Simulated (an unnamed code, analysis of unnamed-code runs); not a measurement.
# Core levels around Al_i in SrAl2S4 (Cccm)

Aim: core-level binding energies of the atoms next to Al_i in SrAl2S4 (Cccm), against far atoms. Model: a cell of 56 host atoms with 1 Al put in, relaxed beforehand.

Main program and level: unnamed code; plane-wave PAW DFT, PBEsol; single point of a charged defect supercell with a full core hole on one atom.

## 1. The structure

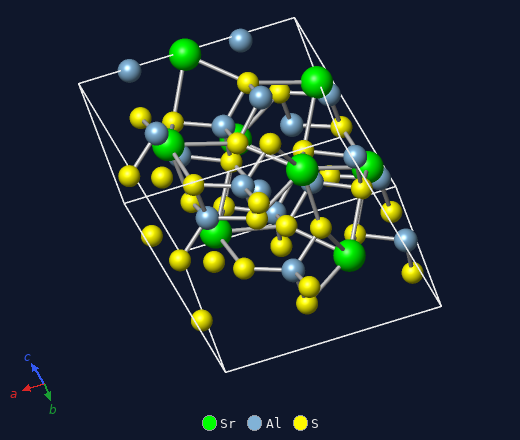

The cell as given, from a free direction (strontium green, aluminium light blue, sulfur yellow). Bonds to atoms that aren't drawn are left out.

The cell holds 57 atoms: 8 Sr, 17 Al and 32 S. Its edges and angles: a = 14.695 Å, b = 11.978 Å, c = 11.937 Å, α = 75.8°, β = 52.2°, γ = 52.0°. It derives from SrAl2S4 (space group Cccm). Nearest the centre at fractional (0.111, 0.111, 0.889): Al57 at 0.18 Å, S27 at 2.87 Å, S30 at 2.87 Å, S45 at 2.97 Å, S46 at 2.98 Å, S42 at 3.17 Å, S44 at 3.18 Å, Sr2 at 3.22 Å. The cell carries charge +1.

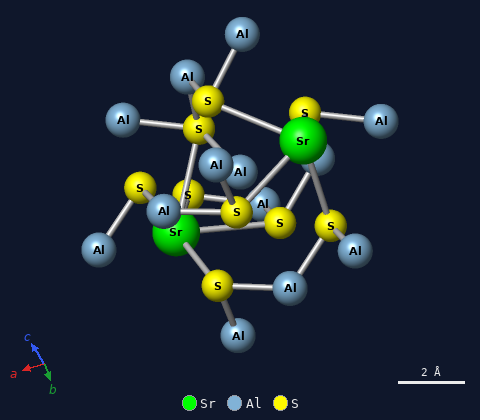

The atoms within 5 Å of the centre.

The cell's shortest repeat is 11.8 Å.

## 2. A core hole on one atom

The cell is charged (+1), so each hole is a run of its own, at one more unit of charge.

core.qp1.Sr_a/input.yaml

```yaml
crystal:
  lattice:
    - [0.0, 10.36681709, 10.41477452]
    - [5.91708563, 0.0, 10.41477452]
    - [5.91708563, 10.36681709, 0.0]
  atoms:
    - { symbol: Sr, position: [0.37633287237, 0.87526024825, 0.12230686297] }
    - { symbol: Sr, position: [0.39749182058, 0.8583473349, 0.60108271601] }
    - { symbol: Sr, position: [0.85669573605, 0.39929404063, 0.14322194335] }
    - { symbol: Sr, position: [0.87538457112, 0.37611641797, 0.6267359028] }
    - { symbol: Sr_a, position: [0.12536047819, 0.6226560672, 0.37884164755] }
    - { symbol: Sr, position: [0.1258310225, 0.62251753315, 0.87557973078] }
    - { symbol: Sr, position: [0.62227233159, 0.12607446819, 0.37620295325] }
    - { symbol: Sr, position: [0.62324880187, 0.12567915168, 0.87355765897] }
    - { symbol: Al, position: [0.11774057705, 0.87401421242, 0.1285895932] }
    - { symbol: Al, position: [0.11940459251, 0.87929011852, 0.62087832247] }
    - { symbol: Al, position: [0.62032521747, 0.38391421638, 0.11754720809] }
    - { symbol: Al, position: [0.61870109972, 0.38173654634, 0.61979402531] }
    - { symbol: Al, position: [0.38103641662, 0.61897919151, 0.3804590705] }
    - { symbol: Al, position: [0.38421761711, 0.62004263197, 0.87879147038] }
    - { symbol: Al, position: [0.87813814106, 0.11987486596, 0.38118753605] }
    - { symbol: Al, position: [0.8761127427, 0.11783177855, 0.8796451126] }
    - { symbol: Al, position: [0.36932574025, 0.1315669562, 0.36842173194] }
    - { symbol: Al, position: [0.36813464549, 0.13160869812, 0.86853863973] }
    - { symbol: Al, position: [0.87345327602, 0.62964155199, 0.3689756647] }
    - { symbol: Al, position: [0.87082641181, 0.63058146976, 0.86845297721] }
    - { symbol: Al, position: [0.13099032911, 0.36961485212, 0.13135518089] }
    - { symbol: Al, position: [0.13106177815, 0.36796757397, 0.63310989281] }
    - { symbol: Al, position: [0.62948206269, 0.87411013223, 0.12801591478] }
    - { symbol: Al, position: [0.63004302574, 0.87124894269, 0.63025597335] }
    - { symbol: S, position: [0.32568251449, 0.67340212097, 0.09167247783] }
    - { symbol: S, position: [0.32432459053, 0.67461139475, 0.59168485562] }
    - { symbol: S, position: [0.83046288374, 0.17409974416, 0.08523144541] }
    - { symbol: S, position: [0.82432851049, 0.17722974297, 0.58968489025] }
    - { symbol: S, position: [0.17669013484, 0.82443855514, 0.40909779079] }
    - { symbol: S, position: [0.17380797861, 0.83049875461, 0.91179653074] }
    - { symbol: S, position: [0.67413229807, 0.32489096597, 0.40974335919] }
    - { symbol: S, position: [0.67446343311, 0.32520161363, 0.90946344111] }
    - { symbol: S, position: [0.34151937841, 0.15788615068, 0.07249000298] }
    - { symbol: S, position: [0.34137413219, 0.15489889088, 0.57465253741] }
    - { symbol: S, position: [0.83971340442, 0.66519148719, 0.07371923319] }
    - { symbol: S, position: [0.83973173123, 0.66073846355, 0.57628179601] }
    - { symbol: S, position: [0.15734835226, 0.34191901145, 0.42907608117] }
    - { symbol: S, position: [0.15462491043, 0.34117057719, 0.92966400812] }
    - { symbol: S, position: [0.66456320374, 0.83998020428, 0.42180585003] }
    - { symbol: S, position: [0.6603932168, 0.84059486882, 0.92337954521] }
    - { symbol: S, position: [0.41753836639, 0.91927309396, 0.32853962864] }
    - { symbol: S, position: [0.41547581359, 0.91878455296, 0.83046963267] }
    - { symbol: S, position: [0.91877892683, 0.41763063695, 0.33501507023] }
    - { symbol: S, position: [0.91787844591, 0.41647631273, 0.83622915524] }
    - { symbol: S, position: [0.08031105885, 0.08191850117, 0.16298926858] }
    - { symbol: S, position: [0.0829132355, 0.08021335731, 0.67363886123] }
    - { symbol: S, position: [0.58143602284, 0.58550871633, 0.16765581189] }
    - { symbol: S, position: [0.58493164821, 0.58225772698, 0.6658719977] }
    - { symbol: S, position: [0.08572671652, 0.58135485277, 0.16642550891] }
    - { symbol: S, position: [0.08532931466, 0.5797573868, 0.66769832379] }
    - { symbol: S, position: [0.58103719965, 0.08635303181, 0.16688922592] }
    - { symbol: S, position: [0.57976514951, 0.08535885164, 0.66757765778] }
    - { symbol: S, position: [0.42180150044, 0.41558916905, 0.33017116998] }
    - { symbol: S, position: [0.4155740382, 0.42192176788, 0.83276423178] }
    - { symbol: S, position: [0.91454365126, 0.916733739, 0.33826392837] }
    - { symbol: S, position: [0.91685852389, 0.91534097498, 0.83136294589] }
    - { symbol: Al, position: [0.10567310957, 0.0998352005, 0.90110116108] }
total_charge: 2
basis:
  ecutwfc: 420
  xc_grid: 2
hamiltonian:
  xc: pbesol
  pseudopotentials: { kind: paw, core_hole: { Sr_a: "3d" } }
kpoints:
  mp_grid: { grid: [1, 1, 1] }
magnetization:
  spin_polarized: true
  initial_magnetization: 0
  spin_locking: { lock_magnetization: hard }
scf:
  occupations: { method: fermi_dirac, width: 0.01 }
  max_iter: 80
output: {}
```

Started as:

```sh
$ dft run input.yaml --threads 4 --pin off --max-ram 7536MiB --backend cpu --events-out ev --progress --plain --runs-dir out
```

Numbers of over 12 decimals in the logs are rounded to 6 here.

The program printed:

```text
[... repeated set-up lines and file paths are left out, and long positions are rounded to six places ...]
Engine: dft, aarch64-unknown-linux-gnu
Pseudopotentials: kind: paw
Pseudopotential: Sr, paw, valence charge 10, recommended cutoff 420 eV (normal), Sr.paw
Pseudopotential: Sr_a, paw, valence charge 11, recommended cutoff 420 eV (normal), Sr.paw, 3d core hole on 1 atom (core spin parallel to the valence's): core energy change +275.710542 eV an atom, in the total energy; [...]
Pseudopotential: Al, paw, valence charge 3, recommended cutoff 420 eV (normal), Al.paw
Pseudopotential: S, paw, valence charge 6, recommended cutoff 420 eV (normal), S.paw
Several datasets of one element share the cell: Sr, Sr_a
Functional definition: PBEsol
  exchange = pbesol_x
  correlation = pbesol_c
Crystal: 57 atoms, lattice volume = 1277.713 Å³
Basis set: ecut = 420 eV, 24919 PW (Γ), exchange–correlation on 200×162×160 points (8 copies of the dense FFT grid, shifted against one another)
Bands: 218, of which v1, the nominal top of the filled ones, is band 161 counted from 1 (160 counted from 0)
Symmetry: 1 space group operations
Space group: P1 (ITA 1), of the structure as read, at distance tolerance 1.1e-4 Å
k-points: 1
Non-local potential: Sr, projectors of the file, l = 0: 3, l = 1: 2, l = 2: 2
Non-local potential: Sr_a, projectors of the file, l = 0: 3, l = 1: 2, l = 2: 2
Non-local potential: Al, projectors of the file, l = 0: 2, l = 1: 2, l = 2: 1
Non-local potential: S, projectors of the file, l = 0: 2, l = 1: 2, l = 2: 2
PAW form: soft (Blöchl's): semilocal exchange-correlation on the pseudo side does not see the compensation charge
PAW frozen core: Sr, regenerated for the run's functional, and the local potential with it (the file was generated under x = pbe(κ = 0.804, μ = 0.219515), c = pbe(β = 0.066725))
PAW frozen core: Sr_a, regenerated for the run's functional, and the local potential with it (the file was generated under x = pbe(κ = 0.804, μ = 0.219515), c = pbe(β = 0.066725))
PAW frozen core: Al, regenerated for the run's functional, and the local potential with it (the file was generated under x = pbe(κ = 0.804, μ = 0.219515), c = pbe(β = 0.066725))
PAW frozen core: S, regenerated for the run's functional, and the local potential with it (the file was generated under x = pbe(κ = 0.804, μ = 0.219515), c = pbe(β = 0.066725))
PAW one-centre angular grid: Sr, 110 points (default); XC on 64 Gauss nodes
PAW one-centre angular grid: Sr_a, 590 points (default); XC on its mesh's 2725 points in the sphere
PAW one-centre angular grid: Al, 110 points (default); XC on 64 Gauss nodes
PAW one-centre angular grid: S, 110 points (default); XC on 64 Gauss nodes
Initial density: superposition of atomic densities (chi_scale 0.1, normalization cell, long waves kept (reshape's long-wave potential 0.03 eV rms))
Initial wavefunctions: pseudopotential atomic-orbital guess
Functional: x = pbesol(κ = 0.804, μ = 0.123457), c = pbesol(β = 0.046)
SCF iter   1: F=—  HF=-65145.413251 eV  |F-HF|=—  |Δ(HF+E_count)|=         —  Δρ=1.94e-2 (↑1.94e-2 ↓1.94e-2)  dr2=3.40e1  dr2_m=6.60e-10  M=0.000 μB ∫|m|=0.000 μB  β_m=0.30  ethr=3.10e-3  ⟨swp⟩=9.0  Hψ=2556  notcnv=0  defer=56
preconditioner: auto → Resta (q_TF=auto, 2.168 Å⁻¹)  ε∞=4.4  [insulator: Δε(μ)=1.298 eV  Ē_g=9.042 eV  σ=0.010 eV  W_gap=1.00  n_scr=192 (ndim 8)  ℏωp=16.7 eV  f_vac=0.000  D(μ)=0.00/eV (n_scr^D=0)  ε∞_Penn≈4.4]
spin=Collinear: Resta preconditioning applied to the charge; magnetization (m = ρ↑ − ρ↓) channel mixes plain (no charge-response kernel on spin).
SCF iter   2: F=—  HF=-65139.063291 eV  |F-HF|=—  |Δ(HF+E_count)|=    6.35e0  Δρ=1.38e-2 (↑1.38e-2 ↓1.37e-2)  dr2=1.72e1  dr2_m=6.18e-4  M=0.000 μB ∫|m|=0.041 μB  β_m=0.65  ethr=3.10e-3  ⟨swp⟩=4.0  Hψ=847  notcnv=0  defer=102
SCF iter   3: F=—  HF=-65132.598683 eV  |F-HF|=—  |Δ(HF+E_count)|=    6.46e0  Δρ=2.38e-3 (↑2.38e-3 ↓2.37e-3)  dr2=3.90e-1  dr2_m=6.29e-4  M=0.000 μB ∫|m|=0.050 μB  β_m=0.82  ethr=3.10e-3  ⟨swp⟩=4.5  Hψ=681  notcnv=0  defer=102
SCF iter   4: F=—  HF=-65132.610948 eV  |F-HF|=—  |Δ(HF+E_count)|=   1.23e-2  Δρ=7.06e-4 (↑6.77e-4 ↓7.06e-4)  dr2=4.89e-2  dr2_m=2.67e-5  M=0.000 μB ∫|m|=0.042 μB  β_m=0.83  ethr=1.21e-4  ⟨swp⟩=3.0  Hψ=832  notcnv=0  defer=102
SCF iter   5: F=—  HF=-65132.620774 eV  |F-HF|=—  |Δ(HF+E_count)|=   9.83e-3  Δρ=2.20e-4 (↑2.20e-4 ↓2.14e-4)  dr2=5.87e-3  dr2_m=3.34e-5  M=0.000 μB ∫|m|=0.042 μB  β_m=0.92  ethr=1.52e-5  ⟨swp⟩=4.0  Hψ=692  notcnv=0  defer=102
SCF iter   6: F=—  HF=-65132.628137 eV  |F-HF|=—  |Δ(HF+E_count)|=   7.36e-3  Δρ=8.12e-5 (↑8.11e-5 ↓8.12e-5)  dr2=1.06e-3  dr2_m=2.51e-8  M=0.000 μB ∫|m|=0.043 μB  β_m=0.96  ethr=1.82e-6  ⟨swp⟩=3.0  Hψ=542  notcnv=0  defer=102
SCF iter   7: F=—  HF=-65132.630312 eV  |F-HF|=—  |Δ(HF+E_count)|=   2.18e-3  Δρ=2.98e-5 (↑2.95e-5 ↓2.98e-5)  dr2=1.10e-4  dr2_m=4.84e-7  M=0.000 μB ∫|m|=0.043 μB  β_m=0.98  ethr=3.31e-7  ⟨swp⟩=3.0  Hψ=627  notcnv=0  defer=102
SCF iter   8: F=—  HF=-65132.630550 eV  |F-HF|=—  |Δ(HF+E_count)|=   2.38e-4  Δρ=1.02e-5 (↑1.02e-5 ↓9.99e-6)  dr2=1.36e-5  dr2_m=4.44e-9  M=0.000 μB ∫|m|=0.043 μB  β_m=0.99  ethr=3.43e-8  ⟨swp⟩=3.0  Hψ=644  notcnv=0  defer=102
SCF iter   9: F=—  HF=-65132.631759 eV  |F-HF|=—  |Δ(HF+E_count)|=   1.21e-3  Δρ=3.49e-6 (↑3.49e-6 ↓3.46e-6)  dr2=1.29e-6  dr2_m=1.42e-10  M=0.000 μB ∫|m|=0.043 μB  β_m=0.95  ethr=4.22e-9  ⟨swp⟩=2.0  Hψ=694  notcnv=0  defer=102
SCF iter  10: F=-65132.631759 eV  HF=-65132.631759 eV  |F-HF|=5.33e-8  |Δ(HF+E_count)|=   6.51e-7  Δρ=9.06e-7 (↑9.06e-7 ↓8.83e-7)  dr2=5.80e-8  dr2_m=4.86e-11  M=0.000 μB ∫|m|=0.043 μB  ethr=3.11e-11  ⟨swp⟩=2.0  Hψ=1300  notcnv=0
SCF 1 converged in 10 iterations: F = -65132.631759 eV  dr2 = 5.80e-8
  greatest PAW one-centre occupation: 0.992 electrons in one spin orbital (limit 2), on the Sr atom at site 4 (counted from 0), in its partial waves of l = 0
SCF converged after 10 iterations
Stability checked in part: among states of this total moment the steps that led to this state did not find it unstable. No probe was made; neither looks for a lower state of another moment (fixed_total_moment; see scf.lower_state_search)
Magnetization: 0.0000 μB (161.0000 up, 161.0000 down)
Absolute magnetization: 0.0422 μB (∫|ρ↑−ρ↓|, with the PAW one-centre terms)
Spin contamination: 0.0002 ħ² per cell (⟨S²⟩ above its minimum at these occupations)
Per-site moments (μB) at R_I (Å): [(-2.5111555442518918e-5, 1.259881), (-7.567460372999198e-6, 1.230964), (-6.522564036104923e-6, 1.228862), [... 54 left out ...]
Free energy (F): -65132.631759 eV
Harris-Foulkes:  -65132.631759 eV  (|F-HF|=5.33e-8)
Internal energy: -65132.631759 eV  (E = F + TS)
E sigma→0 (E₀):  -65132.631759 eV
Fermi energy:    6.396919 (↑ 6.393403, ↓ 6.419715) eV
--- Per-component energies (eV) ---
  E_band       = -974.887664
  E_kinetic    = 5829.968550
  E_local      = -10299.288443  (includes V_loc(G=0)·N_el)
  E_nonlocal   = 2747.076778
  E_hartree    = 2959.239816
  E_xc         = -5133.109341
  E_vxc        = -4607.754121  (∫ρ·V_xc dr)
  E_paw        = -47542.593633  (= ΣΔE_a)
  E_vpaw       = -563.367925  (= ΣTr[D̂ρ^β])
  E_aug_tail   = -0.000001  (compensation charges beyond the density's cutoff)
  E_ewald      = -13972.884201
  E_core_change = 278.958715  (= ΣΔE_core)
  E_smearing   = -0.000000  (= −TS)
  E_closure    = 0.000000  (closes the sum)
  E_deformation_potential = 24.974970  (in the stress; not in F)
  Σ components = -65132.631759   (vs F -65132.631759, Δ=0.00e0)
```

Run time: 14 s. Hardware: 4 threads of Arm Neoverse V2, shared host; peak memory 2.1 GiB.

## 3. The other atoms

The same input with the label on another atom. Differences of total energies between atoms of one element are shifts of the binding energy; the hole's own image term cancels, but its interaction with the images of the charged defect depends on where it sits, and is left in.

```
atom  shell  distance (Å)  shift from the farthest atom (eV)  time
Al57     2p          0.18                              +0.20  13 s
Al19     2p          7.06                              +0.00  12 s
 S27     2p          2.87                              +0.32  13 s
 S45     2p          2.97                              +0.24  13 s
 S42     2p          3.17                              +0.05  13 s
 S36     2p          6.86                              +0.00  13 s
 Sr2     3d          3.22                              -0.16  14 s
 Sr5     3d          7.19                              +0.00  14 s
```

## 4. Outcome

```
shift of S 2p on S27, 2.9 Å from the centre   : +0.32 eV
shift of S 2p on S45, 3.0 Å from the centre   : +0.24 eV
shift of Al 2p on Al57, 0.2 Å from the centre : +0.20 eV
shift of Sr 3d on Sr2, 3.2 Å from the centre  : -0.16 eV
```

In words: The largest shift is +0.32 eV, on S27: the images of the charged defect can move it by tenths of an eV, so its size isn't settled. Total-energy differences hold the final-state screening. The far atom is only some ångströms off, so it stands for the bulk roughly; holes see their images. Keep in mind: sampling at the zone centre alone can move energies of charged and open-shell states by tenths of an eV or more in cells of this size; PBEsol makes the gap too small and tends to spread out bound carriers.

[Logs are printed without paths, hosts, clocks, repeated set-up lines and the standing remarks that a program may print on its own settings, such as how far it seeks lower states.]

[Hosts, paths, dates, database ids (printed as entryN), source tags and the programs' standing remarks are cut or masked in the printed files.]

[For some hosts the program warned that the k-mesh of the response run may be too coarse for force constants and the static dielectric constant; such warnings are not shown here.]
